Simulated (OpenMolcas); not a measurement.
## Multiconfigurational calculation, with input and output: Tm²⁺

Tm²⁺, among 6 point charges of −1 e at 2.79 Å, trigonal antiprism (D3d), axial distortion 0.92, whose field is part of the energies. Computed at this level: state-averaged SS-CASPT2, IPEA shift 0.25, imaginary shift 0.1 hartree, closed shells 5s 5p correlated, active space 13 electrons in the shell 4f, basis ANO-RCC-VDZP, DKH2 scalar Hamiltonian, spin-orbit coupling by RASSI with atomic mean-field integrals (OpenMolcas).

### The input
```
&GATEWAY
Coord
1

Tm 0.0 0.0 0.0
Basis=ANO-RCC-VDZP
Group=XYZ
NoMove
AngMom=0.0 0.0 0.0
AMFI
XField
3 Angstrom 0
0.000000 2.148389 1.780035 -1.000000
1.860560 -1.074195 1.780035 -1.000000
1.860560 1.074195 -1.780035 -1.000000
&SEWARD
&RASSCF
FileOrb=start.orb
Symmetry=2
Spin=2
nActEl=13 0 0
Inactive=15 12
Ras2=0 7
CIRoot=7 7 1
SDav=7
CIMx=300
Iter=120 100
PrWF=0.3
OrbListing=Nothing
MaxOrb=0
>>> COPY $Project.JobIph JOB001
&RASSI
NrOfJobIphs=1 7
1 2 3 4 5 6 7
IphNames
JOB001
EJob
SpinOrbit
DIPRint=1.0
SOCoupling=1000.0
Subsets=2
Property=9
'ANGMOM' 1 'ANGMOM' 2 'ANGMOM' 3 'MLTPL  1' 1 'MLTPL  1' 2 'MLTPL  1' 3
'AMFI' 1 'AMFI' 2 'AMFI' 3
SOProperty=3
'ANGMOM' 1 'ANGMOM' 2 'ANGMOM' 3
>>> COPY JOB001 $Project.JobIph
&CASPT2
Multistate=7 1 2 3 4 5 6 7
NoMult
Frozen=14 9
IPEA=0.25
Imaginary=0.1
MaxIter=60
WThr=0.0 0.3 0.05
PrWF=0.5
NoMix
```

The file start.orb holds starting orbitals from an earlier step. A driver script formed the levels outside the program, from RASSI's spin-orbit matrix and the CASPT2 energies (for multi-state variants, the effective Hamiltonian), averaged over the components of each term or state. The log and the time are those of the CASPT2 step.

Launched with:
```bash
OMP_NUM_THREADS=1 MOLCAS_MEM=2252 MOLCAS_PROJECT=a pymolcas a.inp > a.log  # once for each step of the input, in one work folder
```

### Output (extracts)
```
--- CASPT2 ---
Orbital specifications:
      -----------------------

      Symmetry species                           1   2
                                                ag  au
      Frozen orbitals                           14   9
      Inactive orbitals                          1   3
      Active orbitals                            0   7
      Secondary orbitals                        21  13
      Deleted orbitals                           0   0
      Number of basis functions                 36  32
Type of calculation                        SS-CASPT2
      Fock operator                              state-specific
      IPEA shift                                 0.25
      Real shift                                 0.00
      Imaginary shift                            0.10
      The input orbitals will be transformed to quasi-canonical
Reference energy:      -13556.3749744254
      E2 (Non-variational):      -1.0159724180
      Shift correction:          -0.0003268773
      E2 (Variational):          -1.0162992953
      Total energy:          -13557.3912737207
      Residual norm:              0.0000000380
      Reference weight:           0.86297
      Contributions to the CASPT2 correlation energy
      Active & Virtual Only:         -0.5625646769
      One Inactive Excited:          -0.3086119298
      Two Inactive Excited:          -0.1447958113
Reference energy:      -13556.3749042148
      E2 (Non-variational):      -1.0161536375
      Shift correction:          -0.0003260032
      E2 (Variational):          -1.0164796407
      Total energy:          -13557.3913838555
      Residual norm:              0.0000000467
      Reference weight:           0.86291
      Contributions to the CASPT2 correlation energy
      Active & Virtual Only:         -0.5626258939
      One Inactive Excited:          -0.3087270987
      Two Inactive Excited:          -0.1448006449
::    CASPT2 Root  1     Total energy: -13557.39127372
::    CASPT2 Root  2     Total energy: -13557.39138386
::    CASPT2 Root  3     Total energy: -13557.39135151
::    CASPT2 Root  4     Total energy: -13557.39063748
::    CASPT2 Root  5     Total energy: -13557.39063733
::    CASPT2 Root  6     Total energy: -13557.38928064
::    CASPT2 Root  7     Total energy: -13557.38926665
```

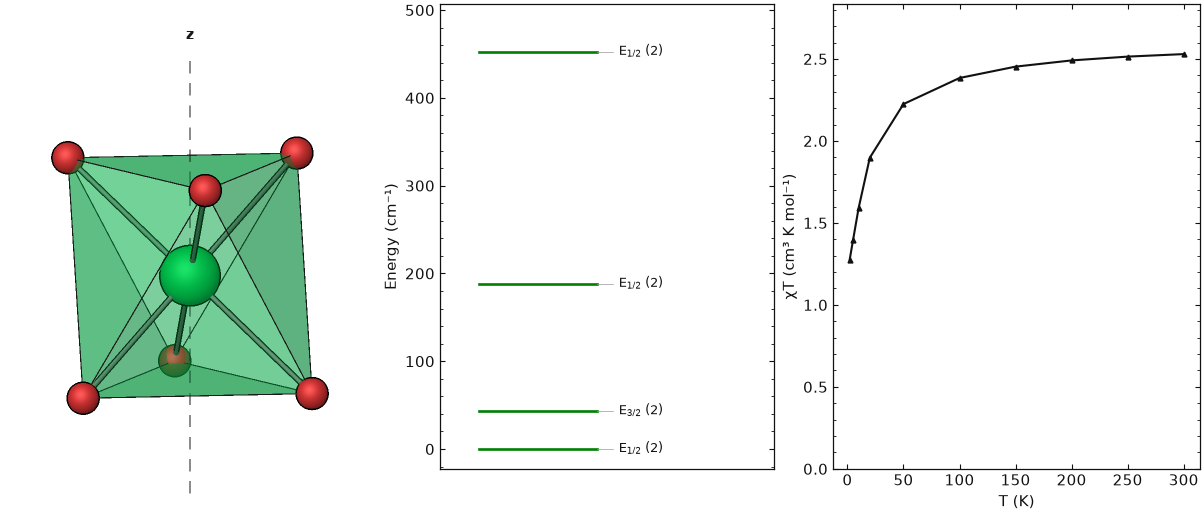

Tm²⁺ (4f¹³) among 6 point charges of −1 e at 2.79 Å, arranged as: trigonal antiprism (D3d), axial distortion 0.92, with its levels and susceptibility. Labels give the representation in O, Td, D4 or D3 as the site allows (double group for half-integer spin) where it could be assigned and, in brackets, the degeneracy; spin-free states, where drawn, share the zero of the spin-orbit levels. Powder susceptibility by Van Vleck's formula. The ground level is E₁/₂, a Kramers doublet, 100 % from states of spin multiplicity 2, effective J = 3.50, with |mJ| = 1/2 the largest share (91 %). Its principal g values are 0.69, 4.34 and 4.34, easy-plane. The next level lies at 43 cm⁻¹ (E₃/₂). The lowest J multiplet spreads over 452 cm⁻¹. χT is 1.27 cm³ K mol⁻¹ at 2 K and 2.53 at 300 K, an effective moment of 4.50 μB.

### Key numbers

- outcome: converged
- energy of the lowest spin-free term: −13557.39137 hartree
- energy of the lowest spin-orbit level: −13557.40859 hartree
- CASPT2 correlation energy: −1.0164 hartree
- largest spread among components of a term: 7.1 cm⁻¹
- lowest reference weight: 0.863
- hardware: 1 thread of Intel Xeon (Granite Rapids), 128 GiB of memory available, shared host
- wall time: 1 s

### Remarks

Caveats: point charges have no covalency.
